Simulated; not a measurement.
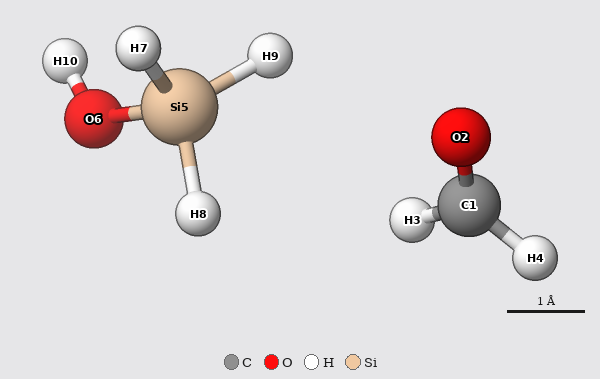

*The starting structure (ball-and-stick view, seen at a tilt; atoms are numbered from 1 in the order of the input).*

## Geometry relaxation, with input and output: CH$_{6}$O$_{2}$Si (part 1 of 2)

CH$_{6}$O$_{2}$Si, SMILES C=O.[SiH3]O, computed with RKS PBE-D4/def2-SVP.

Figures and captions count atoms from 1; the log counts them from 0 in places.

The program's output:
```
Functional definition: PBE
  name "PBE"
  cite "Perdew, Burke & Ernzerhof, Phys. Rev. Lett. 77, 3865 (1996) doi:10.1103/PhysRevLett.77.3865"
  parent pbe
  parameter kappa = 0.804
  parameter beta = 0.06672455060314922
  exchange = pbe_x(kappa = kappa, mu = beta*pi^2/3)
  correlation = pbe_c(beta = beta)
988 factors; their error is unknown
mean field evaluation 1: about -13081.6710 eV, gradient 6.4e1 eV
mean field evaluation 2: about -13051.4462 eV, gradient 1.4e2 eV
mean field evaluation 4: about -13089.0648 eV, gradient 1.5e1 eV
mean field evaluation 8: about -13089.4757 eV, gradient 1.3e-1 eV
mean field evaluation 16: about -13089.4229 eV, gradient 3.8e-5 eV
mean field -13089.42287898 eV, -481.0274184731 hartree, gradient 3.8e-5 eV, S^2 0.000000; 0 other end points of the search recorded, 0 dependent functions left out
the calculation of the forces begins
reference -13089.42291301 eV, -481.0274197237 hartree; 21, 21 occupied and 69, 69 virtual orbitals, 988 factors
relax step   1: F+E_penalty+E_count = -13089.54240024 eV  Δ(F+E_penalty+E_count) = +0.000e0 eV  max|allowed force component| = 1.554e0 eV/Å  Δτ_max = 0.0000 Å  (26 SCF iters, accepted)
these checks for a lower state are left out or cut short: starts, cluster_reference, orbital_swaps, neighbouring_geometries, increment
988 factors; their error is unknown
mean field -13089.27926960 eV, -481.0221409258 hartree, gradient 2.3e-5 eV, S^2 0.000000; 0 other end points of the search recorded, 0 dependent functions left out
[... from here on the field's lines of each further geometry are left out, up to the last ...]
relax step   2: F+E_penalty+E_count = -13089.40325711 eV  Δ(F+E_penalty+E_count) = +1.391e-1 eV  max|allowed force component| = 2.597e0 eV/Å  Δτ_max = 0.1944 Å  (34 SCF iters, rejected (line search))
relax step   3: F+E_penalty+E_count = -13089.64089886 eV  Δ(F+E_penalty+E_count) = -9.850e-2 eV  max|allowed force component| = 1.076e0 eV/Å  Δτ_max = 0.0948 Å  (29 SCF iters, accepted)
relax step   4: F+E_penalty+E_count = -13089.72726098 eV  Δ(F+E_penalty+E_count) = -8.636e-2 eV  max|allowed force component| = 1.244e0 eV/Å  Δτ_max = 0.0988 Å  (28 SCF iters, accepted)
relax step   5: F+E_penalty+E_count = -13089.76042514 eV  Δ(F+E_penalty+E_count) = -3.316e-2 eV  max|allowed force component| = 3.924e-1 eV/Å  Δτ_max = 0.0778 Å  (29 SCF iters, accepted)
relax step   6: F+E_penalty+E_count = -13089.78739170 eV  Δ(F+E_penalty+E_count) = -2.697e-2 eV  max|allowed force component| = 3.577e-1 eV/Å  Δτ_max = 0.1915 Å  (29 SCF iters, accepted)
relax step   7: F+E_penalty+E_count = -13089.79541560 eV  Δ(F+E_penalty+E_count) = -8.024e-3 eV  max|allowed force component| = 4.701e-1 eV/Å  Δτ_max = 0.1948 Å  (29 SCF iters, accepted)
relax step   8: F+E_penalty+E_count = -13089.79721586 eV  Δ(F+E_penalty+E_count) = -1.800e-3 eV  max|allowed force component| = 4.917e-1 eV/Å  Δτ_max = 0.0725 Å  (27 SCF iters, accepted)
relax step   9: F+E_penalty+E_count = -13089.83168950 eV  Δ(F+E_penalty+E_count) = -3.447e-2 eV  max|allowed force component| = 2.457e-1 eV/Å  Δτ_max = 0.2000 Å  (34 SCF iters, accepted)
relax step  10: F+E_penalty+E_count = -13089.84809854 eV  Δ(F+E_penalty+E_count) = -1.641e-2 eV  max|allowed force component| = 9.734e-2 eV/Å  Δτ_max = 0.1797 Å  (34 SCF iters, accepted)
relax step  11: F+E_penalty+E_count = -13089.84956064 eV  Δ(F+E_penalty+E_count) = -1.462e-3 eV  max|allowed force component| = 1.015e-1 eV/Å  Δτ_max = 0.0173 Å  (29 SCF iters, accepted)
relax step  12: F+E_penalty+E_count = -13089.80902784 eV  Δ(F+E_penalty+E_count) = +4.053e-2 eV  max|allowed force component| = 8.945e-1 eV/Å  Δτ_max = 0.1948 Å  (34 SCF iters, rejected (line search))
relax step  13: F+E_penalty+E_count = -13089.85437345 eV  Δ(F+E_penalty+E_count) = -4.813e-3 eV  max|allowed force component| = 3.638e-2 eV/Å  Δτ_max = 0.0865 Å  (29 SCF iters, accepted)
relax step  14: F+E_penalty+E_count = -13089.85275493 eV  Δ(F+E_penalty+E_count) = +1.619e-3 eV  max|allowed force component| = 2.657e-1 eV/Å  Δτ_max = 0.0976 Å  (29 SCF iters, rejected (line search))
relax step  15: F+E_penalty+E_count = -13089.85544346 eV  Δ(F+E_penalty+E_count) = -1.070e-3 eV  max|allowed force component| = 1.086e-1 eV/Å  Δτ_max = 0.0475 Å  (28 SCF iters, accepted)
relax step  16: F+E_penalty+E_count = -13089.85566458 eV  Δ(F+E_penalty+E_count) = -2.211e-4 eV  max|allowed force component| = 9.541e-2 eV/Å  Δτ_max = 0.0170 Å  (29 SCF iters, accepted)
relax step  17: F+E_penalty+E_count = -13089.85591635 eV  Δ(F+E_penalty+E_count) = -2.518e-4 eV  max|allowed force component| = 6.588e-2 eV/Å  Δτ_max = 0.0142 Å  (30 SCF iters, accepted)
the calculation of the forces begins
reference -13089.71615209 eV, -481.0381960612 hartree; 21, 21 occupied and 69, 69 virtual orbitals, 988 factors
relax step  18: F+E_penalty+E_count = -13089.85629849 eV  Δ(F+E_penalty+E_count) = -3.821e-4 eV  max|allowed force component| = 4.359e-3 eV/Å  Δτ_max = 0.0226 Å  (29 SCF iters, accepted)
```

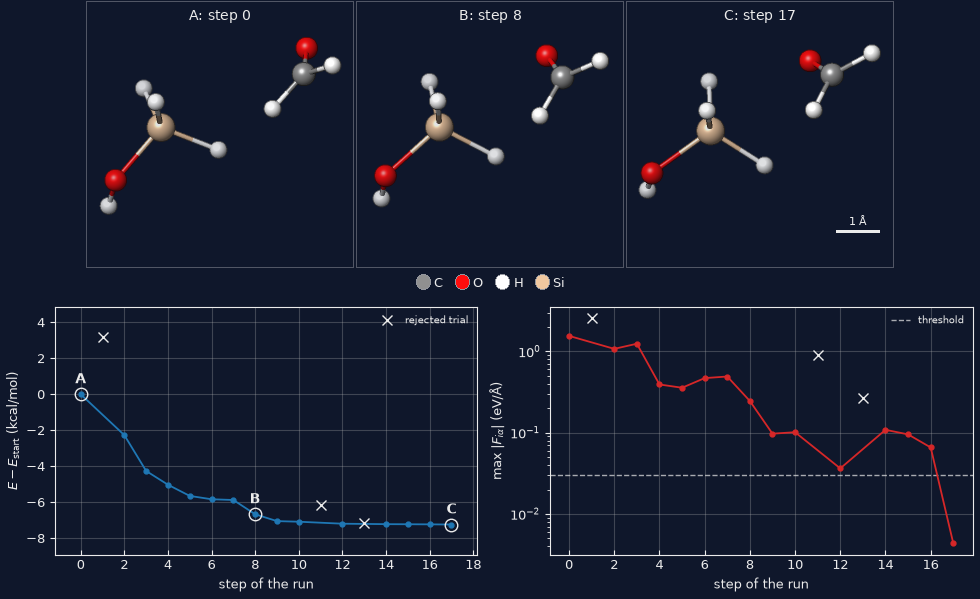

*Frames of the relaxation (ball-and-stick view, seen at a tilt) above the curves, on which the letters mark them (the first geometry is step 0 here and step 1 in the log).*

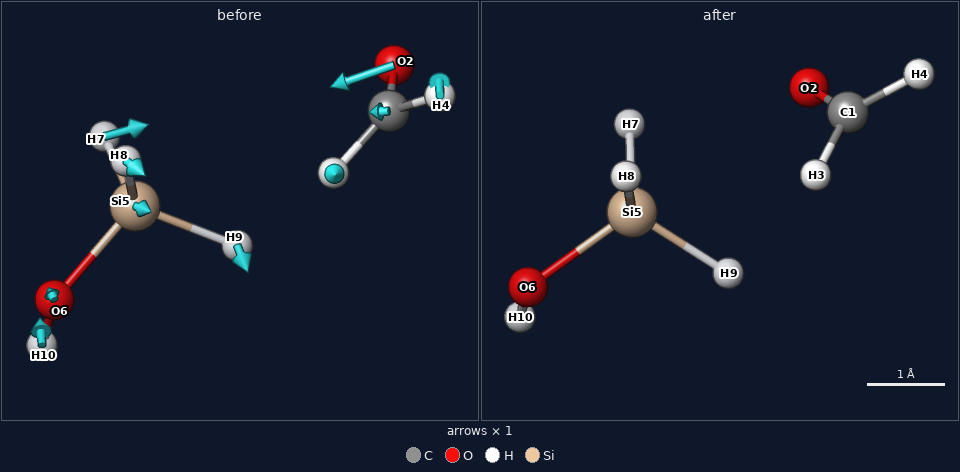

*Before (left) and after (right) the relaxation, at one scale (ball-and-stick view, seen at a tilt). The teal arrows give the displacements, at true length.*

The largest move after the best rigid fit is that of O2, 0.91 Å. Largest moves by element: O 0.91 Å, H 0.67 Å, C 0.30 Å, Si 0.29 Å. Among the contacts that change: Si5–O6 1.626 → 1.690 Å, Si5–H7 1.462 → 1.506 Å, Si5–H8 1.456 → 1.498 Å, C1–H3 1.102 → 1.129 Å. Among the angles that change: Si5–O6–H10 121.9° → 114.6°, O6–Si5–H8 100.8° → 103.7°, H8–Si5–H9 112.8° → 110.5°. The energy falls by 7.24 kcal/mol in 17 geometry steps. Largest force component: 1.6 eV/Å at the start, 0.0044 eV/Å at the end. The line search rejected the trial steps at points 1, 11, 13 (counted from 0) and went back. (Atoms are counted from 1 in the order of the input.)

```
988 factors; their error is unknown
mean field -13089.71611896 eV, -481.0381948436 hartree, gradient 1.8e-5 eV, S^2 0.000000; 1 other end points of the search recorded, 0 dependent functions left out
the calculation of the forces begins
reference -13089.71615209 eV, -481.0381960612 hartree; 21, 21 occupied and 69, 69 virtual orbitals, 988 factors
Total energy: -13089.85633162 eV, -481.0433475638 hartree
Atom 0 at     0.235568     0.004827    -2.353517 Å, force     0.000258     0.001531     0.001730 eV/Å
Atom 1 at    -0.063221     0.915574    -1.612827 Å, force    -0.000733    -0.001562    -0.000784 eV/Å
Atom 2 at     0.508355    -1.020814    -1.968435 Å, force     0.001279    -0.000225    -0.001521 eV/Å
Atom 3 at     0.258737     0.129221    -3.474818 Å, force     0.000366     0.001124     0.000568 eV/Å
Atom 4 at    -0.066599     0.087120     1.173817 Å, force    -0.002878    -0.004100     0.001047 eV/Å
Atom 5 at     0.058516    -0.531276     2.741923 Å, force     0.003769    -0.000813    -0.002810 eV/Å
Atom 6 at    -0.155157     1.590029     1.188952 Å, force     0.000367     0.000428     0.000581 eV/Å
Atom 7 at     1.190851    -0.381248     0.507543 Å, force     0.001047    -0.000623    -0.001708 eV/Å
Atom 8 at    -1.277238    -0.479510     0.473876 Å, force    -0.000644    -0.000120     0.000816 eV/Å
Atom 9 at    -0.689811    -0.313822     3.323485 Å, force    -0.002831     0.004359     0.002081 eV/Å
Dipole moment:    -0.144639    -0.145645    -0.347399 e Å
```

Trajectory as extended XYZ (Å, eV, eV/Å), 18 frames, from step=1 to step=18:
```
10
Properties=species:S:1:pos:R:3:forces:R:3 step=1 energy=-13089.54240
C     0.1804   -0.0735   -2.6391    0.2355  -0.6918  -0.1681
O    -0.2780    1.0183   -2.4981   -0.6142   1.5544   0.3113
H     0.2901   -0.7862   -1.8061    0.1118  -0.5898   0.7433
H     0.5191   -0.4552   -3.6184    0.2810  -0.2868  -0.7893
Si   -0.0215    0.2648    1.4004   -0.1220   0.2204  -0.3474
O     0.0271   -0.7397    2.6778    0.6746  -1.2253   1.0824
H    -0.1138    1.6534    1.8473   -0.0132   0.9255   0.0289
H     1.2507   -0.0429    0.7634    0.6723   0.0873  -0.6708
H    -1.1731   -0.0603    0.5567   -0.5782  -0.0276  -0.6821
H    -0.6810   -0.7786    3.3161   -0.6476   0.0337   0.4919
10
Properties=species:S:1:pos:R:3:forces:R:3 step=2 energy=-13089.40326 accepted=F
C     0.0438   -0.1352   -2.5853    2.5971   2.2482   0.9485
O    -0.2058    1.0452   -2.3196   -0.6027  -1.7448  -0.4307
H     0.3728   -0.8331   -1.7418   -0.9997  -0.2483  -0.2670
H     0.5210   -0.3999   -3.5843   -0.9792  -0.2692  -0.1576
Si   -0.0263    0.2439    1.3668   -0.0860   0.4058  -0.5179
O     0.0248   -0.7601    2.6759    0.3118  -0.6420   0.5921
H    -0.1094    1.6861    1.7567   -0.0059   0.2158   0.0309
H     1.2547   -0.0065    0.6497    0.1467  -0.0085  -0.1325
H    -1.1810   -0.0542    0.4625   -0.1561  -0.0549  -0.1262
H    -0.6946   -0.7861    3.3196   -0.2260   0.0981   0.0603
10
Properties=species:S:1:pos:R:3:forces:R:3 step=3 energy=-13089.64090
C     0.1260   -0.1006   -2.6217    1.0764   0.5755   0.2712
O    -0.2389    1.0331   -2.4130   -0.4443   0.0414   0.0405
H     0.3340   -0.8169   -1.7870   -0.3354  -0.3918   0.2214
H     0.5079   -0.4289   -3.6212   -0.2832  -0.2386  -0.4355
Si   -0.0250    0.2516    1.3945   -0.0990   0.3148  -0.4231
O     0.0249   -0.7536    2.6924    0.4289  -0.8234   0.7436
H    -0.1125    1.6753    1.8056   -0.0069   0.4489   0.0193
H     1.2539   -0.0185    0.7063    0.3156   0.0334  -0.3192
H    -1.1787   -0.0564    0.5108   -0.2879  -0.0381  -0.3195
H    -0.6915   -0.7851    3.3334   -0.3641   0.0778   0.2014
10
Properties=species:S:1:pos:R:3:forces:R:3 step=4 energy=-13089.72726
C     0.1902   -0.0858   -2.5654   -0.6534   1.1334   0.2989
O    -0.2960    1.0176   -2.3339    0.6215  -1.2445  -0.2022
H     0.3424   -0.8504   -1.7404    0.0507   0.0828  -0.1977
H     0.4889   -0.4037   -3.6129   -0.0011   0.0157   0.1844
Si   -0.0226    0.2425    1.3702   -0.1043   0.3371  -0.4073
O     0.0178   -0.7663    2.6858    0.2164  -0.4987   0.4792
H    -0.0914    1.6927    1.7589    0.0018   0.0987   0.0112
H     1.2598   -0.0182    0.6474    0.0607  -0.0016  -0.0616
H    -1.1837   -0.0447    0.4603   -0.0688  -0.0380  -0.0570
H    -0.7054   -0.7837    3.3301   -0.1234   0.1149  -0.0479
10
Properties=species:S:1:pos:R:3:forces:R:3 step=5 energy=-13089.76043
C     0.1929   -0.0811   -2.5385   -0.1782   0.3239   0.1460
O    -0.2515    1.0176   -2.2700    0.2019  -0.3924  -0.0526
H     0.3509   -0.8716   -1.7420    0.0201   0.0275  -0.1116
H     0.4720   -0.3847   -3.5947   -0.0260   0.0280   0.1006
Si   -0.0342    0.2424    1.3471   -0.0721   0.0967  -0.1186
O     0.0318   -0.7644    2.6836    0.2164  -0.2113   0.1011
H    -0.0989    1.6982    1.7285   -0.0101   0.0326  -0.0077
H     1.2401   -0.0219    0.6059    0.0177   0.0026  -0.0200
H    -1.2082   -0.0653    0.4557   -0.0338  -0.0177  -0.0061
H    -0.6950   -0.7691    3.3243   -0.1360   0.1101  -0.0310
10
Properties=species:S:1:pos:R:3:forces:R:3 step=6 energy=-13089.78739
C     0.1979   -0.0722   -2.4270    0.2018  -0.3577  -0.0392
O    -0.1743    1.0270   -2.0950   -0.0530   0.1848   0.0734
H     0.3562   -0.9073   -1.6753   -0.0398   0.0573  -0.0974
H     0.4357   -0.3496   -3.5027   -0.0898   0.0996   0.1076
Si   -0.0514    0.2357    1.2643   -0.0232  -0.1008   0.1550
O     0.0601   -0.7580    2.6311    0.1217   0.0828  -0.2421
H    -0.1147    1.7004    1.6294   -0.0235  -0.0531  -0.0242
H     1.2099   -0.0313    0.4944   -0.0457  -0.0018   0.0530
H    -1.2497   -0.1042    0.4095    0.0312  -0.0044   0.0731
H    -0.6696   -0.7404    3.2713   -0.0798   0.0932  -0.0590
```

The run behind this (10 atoms in its input) took 16 s of wall time on 4 threads of Arm Neoverse V2. Launch command: `dft run in.yaml --threads 4 --pin off --events-out ev --progress --plain --max-ram 9574MiB`. The host was shared with other jobs. The program was a development build.
